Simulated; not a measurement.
# Polarisability and absorbance of two-dimensional CdH2SO (model structure)

A sheet has no bulk dielectric constant, so the results for CdH2SO (model structure) are given per area. The structure is a model built here, which may or may not match a known phase.

Method: DFT, PBE, plane-wave PAW, default files, scalar-relativistic, independent-particle optical response without local fields.

## 1. Starting point

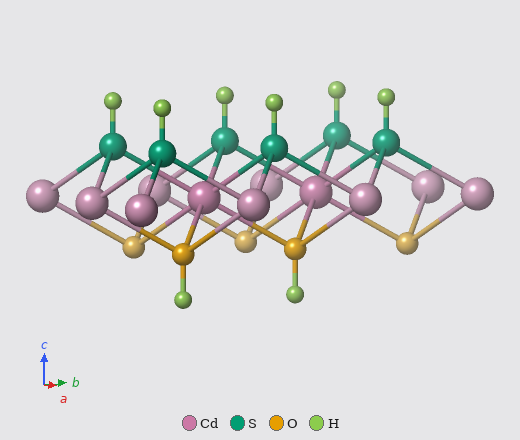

The starting structure, seen from the side, with the c axis up (cadmium pink, sulfur teal, oxygen orange, hydrogen green). 1×2×1 cells are drawn. Some periodic images of atoms are drawn too.

The cell holds 5 atoms: 1 Cd, 1 S, 1 O and 2 H. Cell: a = 3.881 Å, b = 3.881 Å, c = 33.006 Å, α = 90.0°, β = 90.0°, γ = 120.0°. The O of the upper face replaced by S in a single layer of CdH2O2. Vacuum lies along c. The height across the vacuum is the one that the program set for its solve, not the one typed.

## 2. Relaxation

The structure was built or cut out here, so it is relaxed before any spectrum is computed.

This step: DFT, PBE, plane-wave PAW, default files, scalar-relativistic, relaxation.

input.yaml

```yaml
crystal:
  lattice:
    - [3.88059981, 0.0, 0.0]
    - [-1.9402999, 3.36069802, 0.0]
    - [0.0, 0.0, 20.16976015]
  atoms:
    - { symbol: Cd, position: [0.33333333, 0.66666667, 0.5] }
    - { symbol: S, position: [0.0, 0.0, 0.56114356] }
    - { symbol: O, position: [0.66666667, 0.33333333, 0.43885644] }
    - { symbol: H, position: [0.0, 0.0, 0.61410086] }
    - { symbol: H, position: [0.66666667, 0.33333333, 0.38589914] }
  periodic: [true, true, false]
kpoints:
  mp_grid: { grid: [8, 8, 1] }
scf:
  occupations: { method: fermi_dirac, width: 0.05 }
hamiltonian:
  xc: pbe
  pseudopotentials: { kind: paw }
output:
  forces: true
  stress: true
relax:
  f_tol: 0.02
  max_steps: 50
  cell: {}
```

Run with:

```sh
$ dft run input.yaml --threads 4 --pin off --max-ram 8192MiB --backend cpu --events-out ev --progress --plain --runs-dir out
```

Numbers of over 12 decimals in the logs are rounded to 6 here.

Output:

```text
Warning: crystal.periodic: the lattice vector that does not repeat stood 0.000° off the slab's normal, 20.170 Å along it as the deck builds it. The run solves the slab on a vector along the normal, 33.006 Å long, with every atom where it was (on the deck's vector they left 15.57 Å outside them, and the widest stretch free of ions among them is 1.23 Å). A fractional position that the run reports is one of the run's ce [...]
crystal.periodic: the lattice vector that does not repeat stood 0.000° off the slab's normal, 20.170 Å along it as the deck builds it. The run solves the slab on a vector along the normal, 33.006 Å long, with every atom where it was (on the deck's vector they left 15.57 Å outside them, and the widest stretch free of ions among them is 1.23 Å). A fractional position that the run reports is one of the run's cell, which [...]
Engine: dft, x86_64-unknown-linux-gnu
Pseudopotentials: kind: paw
Pseudopotential: Cd, paw, valence charge 20, recommended cutoff 420 eV (normal), Cd.paw
Pseudopotential: S, paw, valence charge 6, recommended cutoff 420 eV (normal), S.paw
Pseudopotential: O, paw, valence charge 6, recommended cutoff 420 eV (normal), O.paw
Pseudopotential: H, paw, valence charge 1, recommended cutoff 420 eV (normal), H.paw
Functional definition: PBE
  parameter kappa = 0.804
  parameter beta = 0.066725
  exchange = pbe_x(kappa = kappa, mu = beta*pi^2/3)
  correlation = pbe_c(beta = beta)
Crystal: 5 atoms, lattice volume = 430.443 Å³
Basis set: ecut = 420 eV, 8499 PW (Γ), exchange–correlation on 54×54×450 points (8 copies of the dense FFT grid, shifted against one another)
Bands: 22, of which v1, the nominal top of the filled ones, is band 17 counted from 1 (16 counted from 0)
Symmetry: 6 space group operations
Space group: P3m1 (ITA 156), of the structure as read, at distance tolerance 7.6e-5 Å
k-points: 10 of 64 (time reversal used)
Non-local potential: Cd, projectors of the file, l = 0: 3, l = 1: 2, l = 2: 2, l = 3: 1
Non-local potential: S, projectors of the file, l = 0: 2, l = 1: 2, l = 2: 2
Non-local potential: O, projectors of the file, l = 0: 2, l = 1: 2, l = 2: 1
Non-local potential: H, projectors of the file, l = 0: 2, l = 1: 1
PAW form: soft (Blöchl's): semilocal exchange-correlation on the pseudo side does not see the compensation charge
PAW one-centre angular grid: Cd, 590 points (default); XC on 64 Gauss nodes
PAW one-centre angular grid: S, 110 points (default); XC on 64 Gauss nodes
PAW one-centre angular grid: O, 110 points (default); XC on 64 Gauss nodes
PAW one-centre angular grid: H, 110 points (default); XC on 64 Gauss nodes
Initial density: superposition of atomic densities (neutral atoms: chi_scale 0, normalization atom), corrected by the library's trained network
Initial wavefunctions: pseudopotential atomic-orbital guess
Functional: x = pbe(κ = 0.804, μ = 0.219515), c = pbe(β = 0.066725)
SCF iter   1: F=—  HF=-9754.096319 eV  |F-HF|=—  |Δ(HF+E_count)|=         —  Δρ=1.24e-3  dr2=3.42e-2  ethr=1.77e-3  ⟨swp⟩=11.6  Hψ=1617  notcnv=0
preconditioner: auto → Resta (q_TF=auto, 1.787 Å⁻¹)  ε∞=1.6  [insulator: Δε(μ)=2.586 eV  Ē_g=11.760 eV  σ=0.050 eV  W_gap=1.00  n_scr=18 (ndim 8)  ℏωp=9.1 eV  f_vac=0.811  D(μ)=0.00/eV (n_scr^D=0)  ε∞_Penn≈1.6  vacuum switching on, ρ_ref=1.0e-2 e/Å³]
SCF iter   2: F=—  HF=-9754.089738 eV  |F-HF|=—  |Δ(HF+E_count)|=   6.58e-3  Δρ=8.56e-4  dr2=6.92e-3  ethr=1.01e-4  ⟨swp⟩=3.5  Hψ=489  notcnv=0  defer=9
SCF iter   3: F=—  HF=-9754.089552 eV  |F-HF|=—  |Δ(HF+E_count)|=   1.87e-4  Δρ=3.83e-4  dr2=1.59e-3  ethr=2.04e-5  ⟨swp⟩=2.6  Hψ=373  notcnv=0  defer=9
SCF iter   4: F=—  HF=-9754.090166 eV  |F-HF|=—  |Δ(HF+E_count)|=   6.14e-4  Δρ=2.03e-4  dr2=1.86e-4  ethr=4.66e-6  ⟨swp⟩=3.1  Hψ=366  notcnv=0  defer=9
SCF iter   5: F=—  HF=-9754.090137 eV  |F-HF|=—  |Δ(HF+E_count)|=   2.88e-5  Δρ=1.14e-4  dr2=5.08e-5  ethr=5.48e-7  ⟨swp⟩=2.5  Hψ=372  notcnv=0  defer=9
SCF iter   6: F=—  HF=-9754.090129 eV  |F-HF|=—  |Δ(HF+E_count)|=   8.46e-6  Δρ=2.66e-5  dr2=2.08e-6  ethr=1.49e-7  ⟨swp⟩=2.0  Hψ=346  notcnv=0  defer=9
SCF iter   7: F=—  HF=-9754.090133 eV  |F-HF|=—  |Δ(HF+E_count)|=   3.92e-6  Δρ=7.93e-6  dr2=2.67e-7  ethr=6.12e-9  ⟨swp⟩=2.7  Hψ=421  notcnv=0  defer=9
SCF iter   8: F=-9754.090133 eV  HF=-9754.090133 eV  |F-HF|=3.27e-9  |Δ(HF+E_count)|=   2.13e-7  Δρ=2.20e-6  dr2=2.01e-8  ethr=2.94e-10  ⟨swp⟩=5.6  Hψ=861  notcnv=0
SCF 1 converged in 8 iterations: F = -9754.090133 eV  dr2 = 2.01e-8
  greatest PAW one-centre occupation: 1.000 electrons in one spin orbital (limit 2), on the Cd atom at site 0 (counted from 0), in its partial waves of l = 0
relax step   1: F+E_penalty+E_count = -9754.09013287 eV  Δ(F+E_penalty+E_count) = +0.000e0 eV  max|allowed force component| = 1.539e1 eV/Å  Δτ_max = 0.0000 Å  P = +0.663 N/m  Ω = 430.443 Å³  fix = [c, alpha, beta]  reactions: c +0.000 N/m  (8 SCF iters, dr2 threshold 1.00e-7 eV, accepted)
Crystal: 5 atoms, lattice volume = 433.065 Å³
Basis set: ecut = 420 eV, 8559 PW (Γ), exchange–correlation on 54×54×450 points (8 copies of the dense FFT grid, shifted against one another)
Initial density: handed on by an earlier stage of this run
Initial wavefunctions: those handed on with the density
iter 1 solved again at ethr=1.50e-3 eV; its pass at ethr=3.10e-3 eV (dr2=5.10e-1 eV) is discarded
SCF iter   1: F=—  HF=-9755.841448 eV  |F-HF|=—  |Δ(HF+E_count)|=         —  Δρ=1.14e-2  dr2=5.21e-1  ethr=1.50e-3  ⟨swp⟩=1.1  Hψ=1359  notcnv=0
preconditioner: auto → Resta (q_TF=auto, 1.785 Å⁻¹)  ε∞=1.6  [insulator: Δε(μ)=2.208 eV  Ē_g=11.755 eV  σ=0.050 eV  W_gap=1.00  n_scr=18 (ndim 8)  ℏωp=9.1 eV  f_vac=0.818  D(μ)=0.00/eV (n_scr^D=0)  ε∞_Penn≈1.6  vacuum switching on, ρ_ref=1.0e-2 e/Å³]
SCF iter   2: F=—  HF=-9755.700525 eV  |F-HF|=—  |Δ(HF+E_count)|=   1.41e-1  Δρ=4.86e-3  dr2=4.21e-2  ethr=1.50e-3  ⟨swp⟩=4.2  Hψ=747  notcnv=0  defer=9
SCF iter   3: F=—  HF=-9755.696545 eV  |F-HF|=—  |Δ(HF+E_count)|=   3.98e-3  Δρ=1.54e-3  dr2=6.75e-3  ethr=1.24e-4  ⟨swp⟩=3.9  Hψ=458  notcnv=0  defer=9
SCF iter   4: F=—  HF=-9755.696894 eV  |F-HF|=—  |Δ(HF+E_count)|=   3.49e-4  Δρ=5.31e-4  dr2=2.05e-3  ethr=1.99e-5  ⟨swp⟩=3.0  Hψ=395  notcnv=0  defer=10
SCF iter   5: F=—  HF=-9755.696649 eV  |F-HF|=—  |Δ(HF+E_count)|=   2.45e-4  Δρ=1.59e-4  dr2=8.70e-5  ethr=6.02e-6  ⟨swp⟩=2.9  Hψ=364  notcnv=0  defer=9
SCF iter   6: F=—  HF=-9755.696613 eV  |F-HF|=—  |Δ(HF+E_count)|=   3.63e-5  Δρ=8.73e-5  dr2=3.28e-5  ethr=2.56e-7  ⟨swp⟩=2.9  Hψ=373  notcnv=0  defer=9
[...]
SCF iter   2: F=—  HF=-9755.991221 eV  |F-HF|=—  |Δ(HF+E_count)|=   7.32e-2  Δρ=4.83e-3  dr2=5.12e-2  ethr=9.62e-4  ⟨swp⟩=3.8  Hψ=636  notcnv=0  defer=5
SCF iter   3: F=—  HF=-9755.987335 eV  |F-HF|=—  |Δ(HF+E_count)|=   3.89e-3  Δρ=2.56e-3  dr2=1.79e-2  ethr=1.51e-4  ⟨swp⟩=3.0  Hψ=462  notcnv=0  defer=8
SCF iter   4: F=—  HF=-9755.984790 eV  |F-HF|=—  |Δ(HF+E_count)|=   2.54e-3  Δρ=8.09e-4  dr2=1.35e-3  ethr=5.26e-5  ⟨swp⟩=2.1  Hψ=414  notcnv=0  defer=8
SCF iter   5: F=—  HF=-9755.984883 eV  |F-HF|=—  |Δ(HF+E_count)|=   9.22e-5  Δρ=1.29e-4  dr2=5.48e-5  ethr=3.98e-6  ⟨swp⟩=2.6  Hψ=337  notcnv=0  defer=8
SCF iter   6: F=—  HF=-9755.984899 eV  |F-HF|=—  |Δ(HF+E_count)|=   1.64e-5  Δρ=2.20e-5  dr2=2.39e-6  ethr=1.61e-7  ⟨swp⟩=2.4  Hψ=344  notcnv=0  defer=8
SCF iter   7: F=-9755.984900 eV  HF=-9755.984900 eV  |F-HF|=2.43e-7  |Δ(HF+E_count)|=   8.52e-7  Δρ=9.01e-6  dr2=4.43e-7  ethr=1.47e-9  ⟨swp⟩=6.5  Hψ=956  notcnv=0
SCF 3 converged in 7 iterations: F = -9755.984900 eV  dr2 = 4.43e-7
relax step   3: F+E_penalty+E_count = -9755.98489958 eV  Δ(F+E_penalty+E_count) = -2.883e-1 eV  max|allowed force component| = 2.185e0 eV/Å  Δτ_max = 0.1556 Å  P = +0.065 N/m  Ω = 428.183 Å³  energy of the carried Pulay correction = +7.320e-4 eV  fix = [c, alpha, beta]  reactions: c +0.000 N/m  (7 SCF iters, dr2 threshold 5.00e-7 eV, accepted)
[...]
relax step   4: F+E_penalty+E_count = -9756.06100004 eV  Δ(F+E_penalty+E_count) = -7.610e-2 eV  max|allowed force component| = 2.022e-1 eV/Å  Δτ_max = 0.0861 Å  P = +0.510 N/m  Ω = 434.177 Å³  energy of the carried Pulay correction = -1.201e-3 eV  fix = [c, alpha, beta]  reactions: c +0.000 N/m  (7 SCF iters, dr2 threshold 5.00e-7 eV, accepted)
[...]
relax step   5: F+E_penalty+E_count = -9756.06449197 eV  Δ(F+E_penalty+E_count) = -3.492e-3 eV  max|allowed force component| = 4.903e-2 eV/Å  Δτ_max = 0.0167 Å  P = +0.232 N/m  Ω = 437.424 Å³  energy of the carried Pulay correction = -2.237e-3 eV  fix = [c, alpha, beta]  reactions: c +0.000 N/m  (6 SCF iters, dr2 threshold 5.00e-7 eV, accepted)
[...]
relax step   6: F+E_penalty+E_count = -9756.06443326 eV  Δ(F+E_penalty+E_count) = +5.871e-5 eV  max|allowed force component| = 3.446e-2 eV/Å  Δτ_max = 0.0021 Å  P = +0.070 N/m  Ω = 439.359 Å³  energy of the carried Pulay correction = -2.851e-3 eV  fix = [c, alpha, beta]  reactions: c +0.000 N/m  (5 SCF iters, dr2 threshold 1.50e-7 eV, accepted)
[...]
relax step   7: F+E_penalty+E_count = -9756.06422378 eV  Δ(F+E_penalty+E_count) = +2.095e-4 eV  max|allowed force component| = 1.167e-2 eV/Å  Δτ_max = 0.0020 Å  P = +0.013 N/m  Ω = 440.322 Å³  energy of the carried Pulay correction = -3.156e-3 eV  fix = [c, alpha, beta]  reactions: c +0.000 N/m  (5 SCF iters, dr2 threshold 7.42e-8 eV, accepted)
Initial wavefunctions: pseudopotential atomic-orbital guess (no wavefunctions were taken with the density)
iter 1 solved again at ethr=1.97e-6 eV; its pass at ethr=3.10e-3 eV (dr2=6.71e-4 eV) is discarded
SCF iter   1: F=—  HF=-9756.066255 eV  |F-HF|=—  |Δ(HF+E_count)|=         —  Δρ=7.76e-5  dr2=2.94e-6  ethr=1.97e-6  ⟨swp⟩=4.1  Hψ=2137  notcnv=0
eigensolver tolerance schedule: the retry pair's looser diagonalisation over-reported the residual by 227.21 of it (diagonalisation noise at 0.17 of the residual, at the tolerance the schedule requests for it); recorded, not acted on — ethr = c·dr2/N_el stays at c = 1.0e-1
preconditioner: auto → Resta (q_TF=auto, 1.780 Å⁻¹)  ε∞=1.6  [insulator: Δε(μ)=1.530 eV  Ē_g=11.316 eV  σ=0.050 eV  W_gap=1.00  n_scr=18 (ndim 8)  ℏωp=9.0 eV  f_vac=0.811  D(μ)=0.00/eV (n_scr^D=0)  ε∞_Penn≈1.6  vacuum switching on, ρ_ref=9.3e-3 e/Å³]
SCF iter   2: F=—  HF=-9756.067115 eV  |F-HF|=—  |Δ(HF+E_count)|=   8.61e-4  Δρ=3.86e-5  dr2=1.44e-6  ethr=8.65e-9  ⟨swp⟩=3.0  Hψ=506  notcnv=0
SCF iter   3: F=—  HF=-9756.067433 eV  |F-HF|=—  |Δ(HF+E_count)|=   3.18e-4  Δρ=2.08e-5  dr2=3.74e-7  ethr=4.25e-9  ⟨swp⟩=2.1  Hψ=355  notcnv=0
SCF iter   4: F=—  HF=-9756.067609 eV  |F-HF|=—  |Δ(HF+E_count)|=   1.76e-4  Δρ=2.32e-6  dr2=2.51e-8  ethr=1.10e-9  ⟨swp⟩=3.0  Hψ=421  notcnv=0  defer=1
SCF iter   5: F=—  HF=-9756.067613 eV  |F-HF|=—  |Δ(HF+E_count)|=   4.07e-6  Δρ=1.07e-6  dr2=1.45e-9  ethr=7.39e-11  ⟨swp⟩=3.2  Hψ=390  notcnv=0  defer=1
SCF iter   6: F=—  HF=-9756.067614 eV  |F-HF|=—  |Δ(HF+E_count)|=   1.34e-6  Δρ=3.22e-7  dr2=2.27e-10  ethr=4.28e-12  ⟨swp⟩=2.5  Hψ=398  notcnv=0  defer=1
SCF iter   7: F=—  HF=-9756.067614 eV  |F-HF|=—  |Δ(HF+E_count)|=   7.91e-8  Δρ=5.71e-8  dr2=2.67e-11  ethr=1.00e-12  ⟨swp⟩=2.6  Hψ=420  notcnv=0  defer=1
SCF iter   8: F=-9756.067614 eV  HF=-9756.067614 eV  |F-HF|=9.29e-9  |Δ(HF+E_count)|=   2.32e-8  Δρ=1.95e-8  dr2=9.96e-13  ethr=1.00e-12  ⟨swp⟩=7.8  Hψ=1058  notcnv=0
SCF 8 converged in 8 iterations: F = -9756.067614 eV  dr2 = 9.96e-13
relax step   8: F+E_penalty+E_count = -9756.06761431 eV  Δ(F+E_penalty+E_count) = -3.391e-3 eV  max|allowed force component| = 1.172e-2 eV/Å  Δτ_max = 0.0000 Å  P = +0.042 N/m  Ω = 440.322 Å³  fix = [c, alpha, beta]  reactions: c +0.000 N/m  stress off target by 4.19e-2 N/m on what of the cell is left free  SCF on the basis re-selected at this cell (its energy is not comparable with the rows above)  (8 SCF iters)
basis re-selected at this cell: Δ(F+E_penalty+E_count) = -3.391e-3 eV, ΔP = +0.029 N/m vs the last step (what re-selecting the basis moved, of the pressure what is left beyond the Pulay correction that the steps carried, after the strain that the cell walked since its last selection, with what the two solves' SCF thresholds leave and, on support functions, any second-order correction that the steps lacked; it is no m [...]
SCF converged after 8 iterations
Free energy (F): -9756.067614 eV
Harris-Foulkes:  -9756.067614 eV  (|F-HF|=9.29e-9)
Internal energy: -9756.067614 eV  (E = F + TS)
E sigma→0 (E₀):  -9756.067614 eV
Entropy (-TS):   -0.000000 eV (-0.000 meV/atom)
Fermi energy:    -3.447072 eV
--- Per-component energies (eV) ---
  E_band       = -885.181887
  E_kinetic    = 812.564367
  E_local      = -60024.880750  (includes V_loc(G=0)·N_el)
  E_nonlocal   = 115.064937
  E_hartree    = 29610.377258
  E_xc         = -363.872247
  E_vxc        = -423.950755  (∫ρ·V_xc dr)
  E_paw        = -4844.386056  (= ΣΔE_a)
  E_vpaw       = -584.734073  (= ΣTr[D̂ρ^β])
  E_aug_tail   = -0.000053  (compensation charges beyond the density's cutoff)
  E_ewald      = 24939.064928
  E_smearing   = -0.000000  (= −TS)
  E_closure    = -0.000000  (closes the sum)
  Σ components = -9756.067614   (vs F -9756.067614, Δ=0.00e0)
--- Forces (eV/Å), atoms counted from 1 ---
  atom   1  Cd    -0.00000000    -0.00000000     0.01172397
  atom   2  S      0.00000000     0.00000000     0.00203039
  atom   3  O      0.00000000    -0.00000000    -0.01061562
  atom   4  H     -0.00000000    -0.00000000    -0.00739042
  atom   5  H      0.00000000     0.00000000     0.00425307
  max |Σ_I F_I| component: 1.39e-6 eV/Å
--- 2D stress c σ (N/m, compression-positive) ---
        0.041908       0.000000      -0.000000
        0.000000       0.041908       0.000000
       -0.000000       0.000000       0.000000
  P = ½ c Tr σ = 0.0419 N/m
--- Relaxed structure (7 steps of the walk, 7 accepted, 1 SCFs on fresh bases) ---
  F+E_penalty+E_count = -9756.06761431 eV   max|allowed force component| = 1.172e-2 eV/Å   (the final SCF, on the basis selected at the relaxed cell)
  cell:  # Å, volume = 440.3219 Å³
    - [3.924880, -2.919690914590364e-9, 0]
    - [-1.962440, 3.399046, 0]
    - [0, 0, 33.005548]
  atoms:
    - { symbol: Cd, position: [0.333333, 0.666667, 0.299849] }
    - { symbol: S, position: [-5.921189473628625e-17, -3.592045902024541e-17, 0.339463] }
    - { symbol: O, position: [0.666667, 0.333333, 0.268765] }
    - { symbol: H, position: [-5.921189473628622e-17, -3.860871976443572e-17, 0.380366] }
    - { symbol: H, position: [0.666667, 0.333333, 0.239312] }
```

It took 14 s on 4 threads of Intel Xeon Platinum 8488C (Sapphire Rapids), shared host; peak memory 0.78 GiB; 50 s of CPU time.

With the open boundary the program solves in a cell lengthened to 33.0 Å along the normal; volumes below are of that cell.

Step by step:

```tsv
step	energy less that of the first step (eV)	largest force component (eV/Å)	volume (Å³)
1	0.0000	15.3948	430.44
2	-1.6065	5.1591	433.06
3	-1.8948	2.1847	428.18
4	-1.9709	0.2022	434.18
5	-1.9744	0.0490	437.42
6	-1.9743	0.0345	439.36
7	-1.9741	0.0117	440.32
8*	-1.9775	0.0117	440.32
```

Relaxation steps marked * repeat the geometry before them on a plane-wave basis chosen anew for their cell, so energy and pressure can jump there.

Forces are held to the 6 operations that the run works with; a distortion that breaks them can't arise in this run.

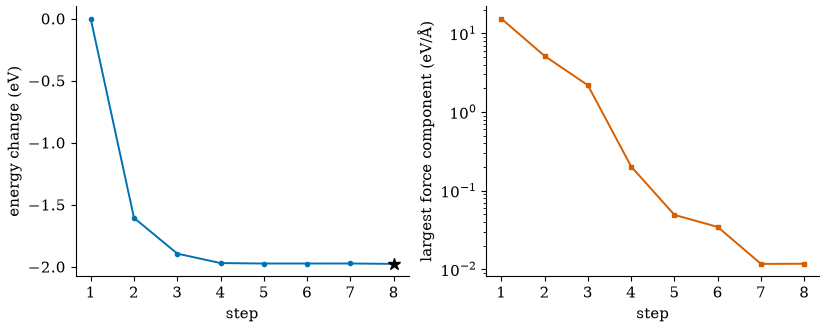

Energy and largest force along the relaxation. Stars mark steps on a basis chosen anew.

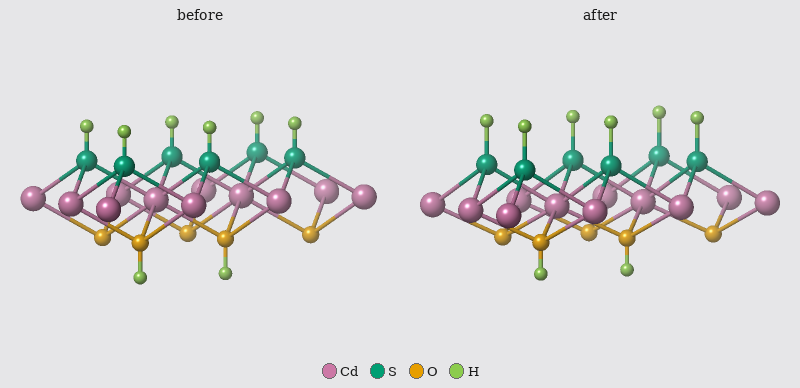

Before and after, at one scale.

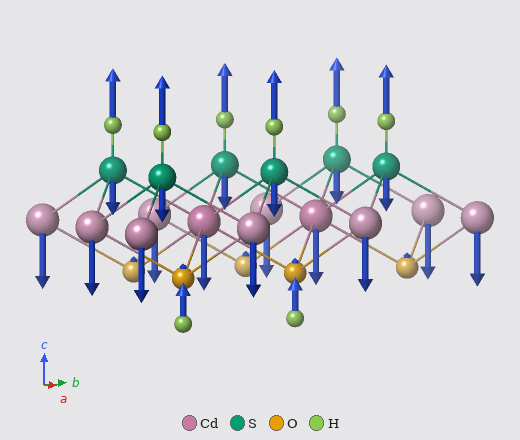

Displacements in the relaxation, exaggerated, measured against the changing cell; the longest in the cell stands for 0.19 Å. 1×2×1 cells are drawn. Some periodic images of atoms are drawn too.

```tsv
cell as run	before	after	change
a (Å)	3.881	3.925	+1.1 %
b (Å)	3.881	3.925	+1.1 %
```

The atoms that moved most (Å, along periodic axes as changes of fractional coordinates times the final cell, across vacuum about the mean position):

```tsv
atom	dx	dy	dz	length
Cd1	0.000	0.000	-0.188	0.188
H4	0.000	0.000	0.168	0.168
H5	0.000	0.000	0.115	0.115
S2	0.000	0.000	-0.114	0.114
O3	0.000	0.000	0.019	0.019
```

The relaxed structure:

```xyz
5
Lattice="3.9249 0.0000 0.0000 -1.9624 3.3990 0.0000 0.0000 0.0000 33.0055" Properties=species:S:1:pos:R:3
Cd    0.0000    2.2660    9.8967
S     0.0000    0.0000   11.2042
O     1.9624    1.1330    8.8707
H     0.0000    0.0000   12.5542
H     1.9624    1.1330    7.8986
```

The relaxation ends with a largest force component of 0.012 eV/Å.

(Part 1 of 2 ends here.)

[Logs are printed without paths, hosts, clocks, repeated set-up lines and the standing remarks that a program may print on its own settings, such as how far it seeks lower states.]

[Hosts, paths, dates, database ids (printed as entryN), source tags and the programs' standing remarks are cut or masked in the printed files.]
